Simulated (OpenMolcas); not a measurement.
# AlBH2OF2 (SMILES O[B](F)[AlH][F]), step by step, part 3 of 3

OpenMolcas 26.06. Earlier steps stand in the parts before.

## (6) The energy along one coordinate at MC-PDFT[tPBE](2,2)/ANO-RCC-VDZP (DKH2, RICD fitting) (run 5)

File step5.input:

```
* AlBF2H2O MC-PDFT
>>> COPY $CurrDir/step2.RasOrb $Project.RasOrb
>>> ForEach K in (1, 2, 3, 4, 5, 6, 7, 8, 9)
&GATEWAY
COORD = $CurrDir/point$K.xyz
BASIS = ANO-RCC-VDZP
GROUP = NoSym
RICD
&SEWARD
&RASSCF
FILEORB = $Project.RasOrb
SPIN = 1
NACTEL = 2 0 0
INACTIVE = 22
RAS2 = 2
ORBLISTING = Nothing
ORBAPPEAR = Compact
&MCPDFT
KSDFT = T:PBE
>>> EndDo
```

Command:

```bash
$ export MOLCAS_MEM=1860
$ pymolcas step5.input > step5.log
```

Standard output:

```text
--- Start Module: gateway ---

                                              &GATEWAY

                       available to each process: 1.9 GB of memory, 1 thread

++    Symmetry information:
      ---------------------

                    Character Table for C1

                             E
                    a        1  x, y, xy, Rz, z, xz, Ry, yz, Rx, I
--

++    Basis set information:
      ----------------------

      Basis set label: O.ANO-RCC...3S2P1D.

      Electronic valence basis set:
      ------------------
      Associated Effective Charge   8.000000 au
      Associated Actual Charge      8.000000 au
      Nuclear Model: Point charge

      Shell  nPrim  nBasis  Cartesian Spherical Contaminant
         s      14       3        X
         p       9       2        X
         d       4       1                 X

      Basis set label: B.ANO-RCC...3S2P1D.

      Electronic valence basis set:
      ------------------
      Associated Effective Charge   5.000000 au
      Associated Actual Charge      5.000000 au
      Nuclear Model: Point charge

      Shell  nPrim  nBasis  Cartesian Spherical Contaminant
         s      14       3        X
         p       9       2        X
         d       5       1                 X

      Basis set label: F.ANO-RCC...3S2P1D.

      Electronic valence basis set:
      ------------------
      Associated Effective Charge   9.000000 au
      Associated Actual Charge      9.000000 au
      Nuclear Model: Point charge

      Shell  nPrim  nBasis  Cartesian Spherical Contaminant
         s      14       3        X
         p       9       2        X
         d       4       1                 X

      Basis set label: AL.ANO-RCC...4S3P1D.

      Electronic valence basis set:
      ------------------
      Associated Effective Charge  13.000000 au
      Associated Actual Charge     13.000000 au
      Nuclear Model: Point charge

      Shell  nPrim  nBasis  Cartesian Spherical Contaminant
         s      17       4        X
         p      12       3        X
         d       5       1                 X

      Basis set label: F.ANO-RCC...3S2P1D.

      Electronic valence basis set:
      ------------------
      Associated Effective Charge   9.000000 au
      Associated Actual Charge      9.000000 au
      Nuclear Model: Point charge

      Shell  nPrim  nBasis  Cartesian Spherical Contaminant
         s      14       3        X
         p       9       2        X
         d       4       1                 X

      Basis set label: H.ANO-RCC...2S1P.

      Electronic valence basis set:
      ------------------
      Associated Effective Charge   1.000000 au
      Associated Actual Charge      1.000000 au
      Nuclear Model: Point charge

      Shell  nPrim  nBasis  Cartesian Spherical Contaminant
         s       8       2        X
         p       4       1        X
--

++    Molecular structure info:
      -------------------------

                    ************************************************
                    **** Cartesian Coordinates / bohr, angstrom ****
                    ************************************************

     Center  Label                x              y              z                     x              y              z
        1      O1               0.883007      -0.411174       3.105922              0.467267      -0.217584       1.643583
        2      B2               0.967162      -1.276699       0.980957              0.511800      -0.675600       0.519100
        3      F3               2.212491      -3.448372       0.745497              1.170800      -1.824800       0.394500
        4      AL4             -0.777622       0.569941      -2.196051             -0.411500       0.301600      -1.162100
        5      F5              -2.178287       3.237290      -1.318651             -1.152700       1.713100      -0.697800
        6      H6              -0.028219       1.155031       3.211746             -0.014933       0.611216       1.699583
        7      H7              -0.944107      -0.147777      -5.089599             -0.499600      -0.078200      -2.693300

                    ***************************************
                    *    InterNuclear Distances / bohr    *
                    ***************************************

               1 O1            2 B2            3 F3            4 AL4           5 F5            6 H6
    1 O1       0.000000
    2 B2       2.296016        0.000000
    3 F3       4.069853        2.514449        0.000000
    4 AL4      5.641914        4.067890        5.808642        0.000000
    5 F5       6.500743        5.963065        8.260613        3.137904        0.000000
    6 H6       1.815084        3.446812        5.682824        5.490738        5.429834        0.000000
    7 H7       8.400851        6.463673        7.409885        2.985877        5.215547        8.452721

               7 H7
    7 H7       0.000000

                    *******************************************
                    *    InterNuclear Distances / angstrom    *
                    *******************************************

[... 170 lines left out ...]
      Convergence after 14 iterations
[... 12 lines left out ...]
      conf/sym  11     Coeff  Weight
[... 14 lines left out ...]
      RASSCF energy for state  1                   -542.45857776
[... 42 lines left out ...]
      Dipole Moment (debye):
[... 114 lines left out ...]
      Wave function energy weight                0.00
[... 295 lines left out ...]
      Nuclear repulsion energy =  190.09176251
[... 89 lines left out ...]
      printout of CI-coefficients larger than  0.05 for root  1
[... 9 lines left out ...]
      *                                                    Final results                                                     *
[... 19 lines left out ...]
::    RASSCF root number  1 Total energy:   -542.48080485
[... 88 lines left out ...]
      Spin density orbitals for root   1 are written to the SPDORB.1 file
[... 117 lines left out ...]
      Total MCPDFT energy for state   1                                  -543.88184569
[... 312 lines left out ...]
      Convergence after 11 iterations
[... 12 lines left out ...]
      conf/sym  11     Coeff  Weight
[... 14 lines left out ...]
      RASSCF energy for state  1                   -542.47065232
[... 42 lines left out ...]
      Dipole Moment (debye):
[... 114 lines left out ...]
      Wave function energy weight                0.00
[... 282 lines left out ...]
      Nuclear repulsion energy =  182.40550893
[... 89 lines left out ...]
      printout of CI-coefficients larger than  0.05 for root  1
[... 9 lines left out ...]
      *                                                    Final results                                                     *
[... 19 lines left out ...]
::    RASSCF root number  1 Total energy:   -542.43350117
[... 88 lines left out ...]
      Spin density orbitals for root   1 are written to the SPDORB.1 file
[... 117 lines left out ...]
      Total MCPDFT energy for state   1                                  -543.83452385
[... 299 lines left out ...]
      Convergence after 16 iterations
[... 12 lines left out ...]
      conf/sym  11     Coeff  Weight
[... 14 lines left out ...]
      RASSCF energy for state  1                   -542.37907195
[... 42 lines left out ...]
      Dipole Moment (debye):
[... 114 lines left out ...]
      Wave function energy weight                0.00
[... 282 lines left out ...]
      Nuclear repulsion energy =  172.34705486
[... 89 lines left out ...]
      printout of CI-coefficients larger than  0.05 for root  1
[... 9 lines left out ...]
      *                                                    Final results                                                     *
[... 19 lines left out ...]
::    RASSCF root number  1 Total energy:   -542.32691259
[... 88 lines left out ...]
      Spin density orbitals for root   1 are written to the SPDORB.1 file
[... 117 lines left out ...]
      Total MCPDFT energy for state   1                                  -543.71968977
[... 299 lines left out ...]
      Convergence after 17 iterations
[... 12 lines left out ...]
      conf/sym  11     Coeff  Weight
[... 14 lines left out ...]
      RASSCF energy for state  1                   -542.29298145
[... 42 lines left out ...]
      Dipole Moment (debye):
[... 114 lines left out ...]
      Wave function energy weight                0.00
[... 282 lines left out ...]
      Nuclear repulsion energy =  161.94648497
[... 89 lines left out ...]
      printout of CI-coefficients larger than  0.05 for root  1
[... 9 lines left out ...]
      *                                                    Final results                                                     *
[... 19 lines left out ...]
::    RASSCF root number  1 Total energy:   -542.27796254
[... 88 lines left out ...]
      Spin density orbitals for root   1 are written to the SPDORB.1 file
[... 117 lines left out ...]
      Total MCPDFT energy for state   1                                  -543.64130955
[... 299 lines left out ...]
      Convergence after 13 iterations
[... 12 lines left out ...]
      conf/sym  11     Coeff  Weight
[... 14 lines left out ...]
      RASSCF energy for state  1                   -542.27387300
[... 42 lines left out ...]
      Dipole Moment (debye):
[... 26 lines left out ...]
      Total       -0.3501   0.1648  -0.3163   0.9220  -0.6044   0.3460  -0.1621
--

      Natural Bond Order analysis for root number:  1

++    Natural Bond Order analysis
      ---------------------------
      Based on LoProp computed density
      -------------------------------------------------------------------------------------
      Atom A       Atom B       Bond Order
        AL4          H7             0.776
      -------------------------------------------------------------------------------------
      NBO located      1.553 electrons involved in    1 bonds.
      NBO located      0.998 non-bonded electrons on atom O1
      NBO located      0.991 non-bonded electrons on atom B2
      NBO located      0.913 non-bonded electrons on atom B2
      NBO located      0.999 non-bonded electrons on atom F3
      NBO located      0.965 non-bonded electrons on atom F3
      NBO located      0.966 non-bonded electrons on atom AL4
      NBO located      1.001 non-bonded electrons on atom AL4
      NBO located      1.000 non-bonded electrons on atom AL4
      NBO located      0.997 non-bonded electrons on atom AL4
      NBO located      0.999 non-bonded electrons on atom AL4
      NBO located      1.000 non-bonded electrons on atom F5
      NBO located      0.999 non-bonded electrons on atom F5
      NBO located      1.010 non-bonded electrons on atom F5
      The remaining   10.142 electrons are to be considered as diffuse
--

--

      Average orbitals are written to the RASORB file
      Natural orbitals for root   1 are written to the RASORB.1 file
      Spin density orbitals for root   1 are written to the SPDORB.1 file

--- Stop Module: rasscf /rc=_RC_ALL_IS_WELL_ ---
--- Module rasscf spent 1 second ---

--- Start Module: mcpdft ---

                                              &MCPDFT

                       available to each process: 1.9 GB of memory, 1 thread

 ###############################################################################
 ###    WARNING: Deprecation warning: KSDF should be replaced                ###
 ###    with FUNC keyword                                                    ###
 ###############################################################################

++    Wave function specifications:
      -----------------------------

      Number of closed shell electrons          44
      Number of electrons in active shells       2
      Max number of holes in RAS1 space          0
      Max nr of electrons in RAS3 space          0
      Number of inactive orbitals               22
      Number of active orbitals                  2
      Number of secondary orbitals              60
      Spin quantum number                      0.0
      State symmetry                             1
      Number of CSFs                             3
      Number of RASSCF root(s) available         1
--

++    Orbital specifications:
      -----------------------

      Symmetry species                           1
                                                 a
      Frozen orbitals                            0
      Inactive orbitals                         22
      Active orbitals                            2
      RAS1 orbitals                              0
      RAS2 orbitals                              2
      RAS3 orbitals                              0
      Secondary orbitals                        60
      Deleted orbitals                           0
      Number of basis functions                 84
--

++    MCPDFT specifications:
      ----------------------

      Cholesky decomposition                     On
      Type of calculation                        MC-PDFT
      On-Top Functional                          T:PBE
      Exchange scaling factor                    1.00
      Correlation scaling factor                 1.00
      Wave function energy weight                0.00
--

      Numerical integration parameters
      --------------------------------
      Radial quadrature type:                         MHL
      Size of radial grid:                            75
      Lebedev angular grid:                           29
      Angular grid pruned with the crowding factor:  3.00E+00
                                 and fading factor:  6.00E+00
      Screening threshold for integral computation:   1.00E-11
      Radial quadrature accuracy:                     1.00E-25
      Maximum batch size:                             128
      AO values are stored on disk

++    DFT functional specifications:
      ------------------------------
      Using Libxc version: 6.2.2
      Please cite the following reference:
      S. Lehtola, C. Steigemann, M. J.T. Oliveira, and M. A.L. Marques.,  SoftwareX 7, 1–5 (2018) doi:10.1016/j.softx.2017.11.002

      * Perdew, Burke & Ernzerhof
        - J. P. Perdew, K. Burke, and M. Ernzerhof.,  Phys. Rev. Lett. 77, 3865 (1996) doi:10.1103/PhysRevLett.77.3865
        - J. P. Perdew, K. Burke, and M. Ernzerhof.,  Phys. Rev. Lett. 78, 1396 (1997) doi:10.1103/PhysRevLett.78.1396
      * Perdew, Burke & Ernzerhof
        - J. P. Perdew, K. Burke, and M. Ernzerhof.,  Phys. Rev. Lett. 77, 3865 (1996) doi:10.1103/PhysRevLett.77.3865
        - J. P. Perdew, K. Burke, and M. Ernzerhof.,  Phys. Rev. Lett. 78, 1396 (1997) doi:10.1103/PhysRevLett.78.1396
--
   File JOBOLD not found -- use JOBIPH.
      The MO-coefficients are taken from the file:
      JOBIPH
 Reference MC-SCF energies taken from JOBIPH

++    MC-PDFT RESULTS, STATE 0001
      ---------------------------

      MCSCF reference energy                                             -542.27387300

      Integrated total density:                                                 46.000
      Integrated alpha density before functional transformation:                23.000
      Integrated  beta density before functional transformation:                23.000
      Integrated alpha density  after functional transformation:                23.984
      Integrated  beta density  after functional transformation:                22.016
      Integrated alpha tau     before functional transformation:                 0.000
      Integrated  beta tau     before functional transformation:                 0.000
      Integrated alpha tau      after functional transformation:                 0.000
      Integrated  beta tau      after functional transformation:                 0.000
      NOTE:
      Densities after transformation are intermediate quantities
      and should not be interpreted as real spin densities

      Exchange energy scaling factor                                          1.000000
      Correlation energy scaling factor                                       1.000000

      Integrated alpha exchange energy                                      -26.093270
      Integrated beta  exchange energy                                      -25.029249
      Integrated  correlation   energy                                       -1.532086

      Nuclear Repulsion energy                                            155.82548417
      CASSCF contribution energy                                         -490.97812654
      On-top energy                                                       -52.65460421

      Total MCPDFT energy for state   1                                  -543.63273076
--

::    MCPDFT root number  1 Total energy:   -543.63273076

--- Stop Module: mcpdft /rc=_RC_ALL_IS_WELL_ ---

>>> END FOREACH

.##################.
.# Happy landing! #.
.##################.

    Timing: Wall=45.20 User=41.56 System=2.57
```

Wall time 46 s (1 thread of AMD EPYC 9R45 (Zen 5), shared host); peak memory 0.087 GiB.

The scan, from its lowest point:

```
B2–O1 (Å)  energy (kJ/mol)
    1.215             59.2
    1.351              0.0
    1.486             26.1
    1.688            124.2
    1.958            271.9
    2.296            425.7
    2.701            555.1
    3.241            631.5
    4.052            654.1
```

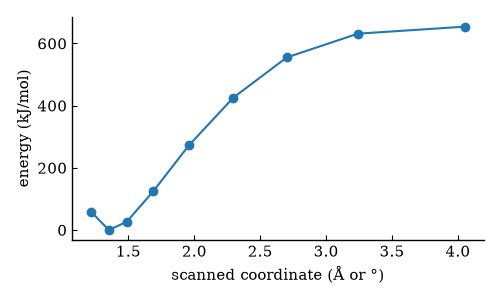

Energy along the scan.

## (7) Summary of results

This closing draws on all 3 parts.

| quantity | value |
| --- | --- |
| run 1, HF/ANO-RCC-MB: total energy | -542.14027 Eh |
| run 1, HF/ANO-RCC-MB: dipole moment | 1.57 D |
| run 1, HF/ANO-RCC-MB: HOMO energy | -11.78 eV |
| run 1, HF/ANO-RCC-MB: LUMO energy | 0.19 eV |
| run 1, HF/ANO-RCC-MB: HOMO–LUMO gap | 11.97 eV |
| run 2, CASSCF(2,2)/ANO-RCC-VDZP: total energy | -542.48080 Eh |
| run 2, CASSCF(2,2)/ANO-RCC-VDZP: dipole moment (CASSCF density) | 0.85 D |
| run 3, CASPT2(2,2)/ANO-RCC-VDZP: lowest energy of the scan | -543.17947 Eh |
| run 4, SC-NEVPT2(2,2)/ANO-RCC-VDZP: lowest energy of the scan | -543.17628 Eh |
| run 5, MC-PDFT[tPBE](2,2)/ANO-RCC-VDZP: lowest energy of the scan | -543.88185 Eh |
